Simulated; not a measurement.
**HfBe2(100) (P6/mmm bulk, the cell from a database of computed structures, not from a measurement, 10 atomic planes (those closer than 0.6 Å count as one), 10 Å, Hf-terminated, slab composition Hf2Be3): images, spectra and barriers**

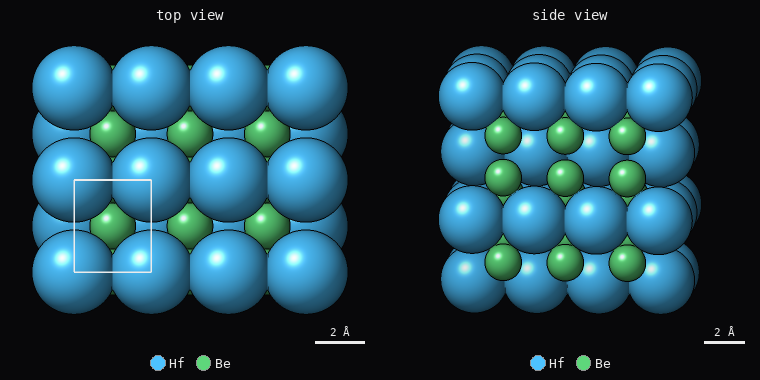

The relaxed structure from above and from the side.

Level of theory: DFT PBE, scalar-relativistic, plane waves, PAW. Cutoff 420 eV, 19 × 16 k-points, Gaussian smearing 0.1 eV, dipole correction. The slab is a cut without reconstruction beyond its cell, at the source's lattice constants, with its lower half held fixed and the rest relaxed. No spin polarisation. Spin–orbit coupling is left out; with Hf it can shift levels and gaps. The run couldn't confirm all of its levels under its output density. The run warns that the functional's potential is rough in the thin density of the vacuum, where the tip is; weak contrasts and barriers may feel it.

The STM signal is simulated in the Tersoff–Hamann approximation. Bias windows are sharp sums over the levels of the k mesh.

```xyz
10
Lattice="3.1700 0.0000 0.0000 0.0000 3.7795 0.0000 0.0000 0.0000 26.8194" Properties=species:S:1:pos:R:3 pbc="T T T"
Hf    0.0000    1.8898    8.5000
Be    1.5850    0.0000    9.5910
Be    1.5850    1.8898   10.6821
Hf    0.0000    0.0000   11.7731
Be    1.5850    1.8898   12.8642
Be    1.5850    3.7795   13.9300
Hf    0.0000    1.8898   15.0401
Be    1.5850    0.0000   16.0910
Be    1.5850    1.8898   17.2231
Hf    0.0000    0.0000   18.0915
```

## 1. One image

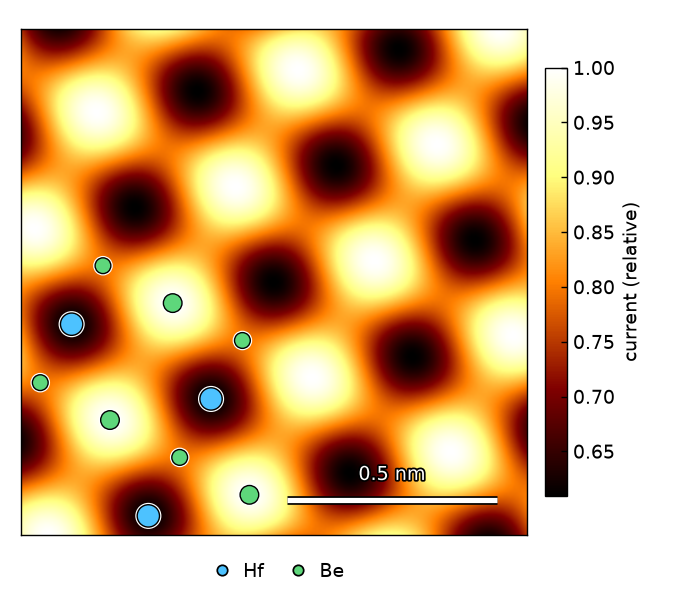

Constant-height image 3.5 Å above the topmost atom of this surface, sample bias −1.00 V. The atoms seen from above are drawn over one corner (deeper ones smaller).

Assign the bright and dark features to the surface structure.

Answer. The brightest spots lie over the Be atoms 0.9 Å below the top plane; the darkest points are over the top Hf atoms. The brightest point carries 1.6 times the current of the darkest.

## 2. Approach curves

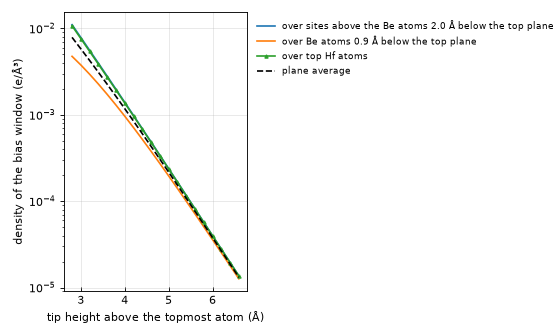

Approach curves over this surface at a sample bias of +1.50 V.

How fast does the current decay, and what apparent barrier height does that imply?

Answer. Near 4 Å the plane average falls as exp(−1.65 z/Å), a factor of 5.2 per ångström, which gives an apparent barrier of 2.6 eV (0.952 eV Å² times the slope squared). The vacuum level lies 3.23 eV above zero bias. The upper edge of the window lies 1.73 eV under it. The curve is still bending at 4 Å, since the potential hasn't yet risen to the vacuum level: further out the slope reaches 1.76 per Å, an apparent barrier of 3.0 eV. That far value is well above 1.73 eV. At 4 Å the 0.50 eV of states nearest the upper edge carry 25 % of the density, so deeper states, or ones away from the zone centre, set the barrier.

## 3. Bias series

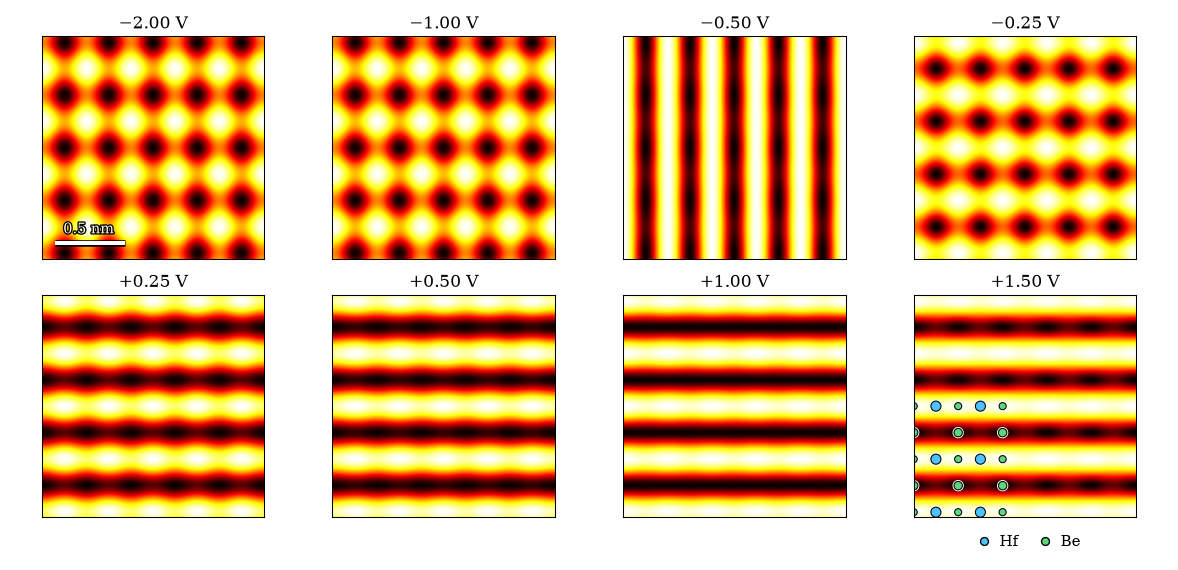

Constant-current images of this surface at 8 sample biases, each on its own colour scale; the last has the atoms seen from above drawn over one corner (deeper ones smaller).

How do the images change with bias?

Answer.
| bias | set point (e/Å³) | corrugation | brightest over |
| --- | --- | --- | --- |
| −2.00 V | 4.6 × 10⁻⁴ | 19 pm | Be atoms 0.9 Å below the top plane |
| −1.00 V | 3.1 × 10⁻⁴ | 25 pm | Be atoms 0.9 Å below the top plane |
| −0.50 V | 1.6 × 10⁻⁴ | 18 pm | Be atoms 0.9 Å below the top plane and sites above the Be atoms 2.0 Å below the top plane |
| −0.25 V | 5.6 × 10⁻⁵ | 38 pm | sites above the Be atoms 2.0 Å below the top plane |
| +0.25 V | 6.4 × 10⁻⁴ | 20 pm | top Hf atoms |
| +0.50 V | 1.1 × 10⁻³ | 22 pm | top Hf atoms |
| +1.00 V | 2.0 × 10⁻³ | 30 pm | sites above the Be atoms 2.0 Å below the top plane and top Hf atoms |
| +1.50 V | 2.6 × 10⁻³ | 35 pm | sites above the Be atoms 2.0 Å below the top plane and top Hf atoms |

The slab has states at the Fermi level, so this model gives a current down to small biases. Its work function (top face) is 3.23 eV.

Run times: of two timed runs behind this (inputs of 10 atoms), the shorter took 3 min of wall time and the longer 7.4 min, on one thread of Arm Neoverse V2. For example: PBE relaxation, 3 min. Launch command: `dft run input.yaml --threads 1 --pin off --max-ram 2211MiB --backend cpu --events-out ev --progress --plain --runs-dir out`. The hosts were shared with other jobs. The program was a development build.
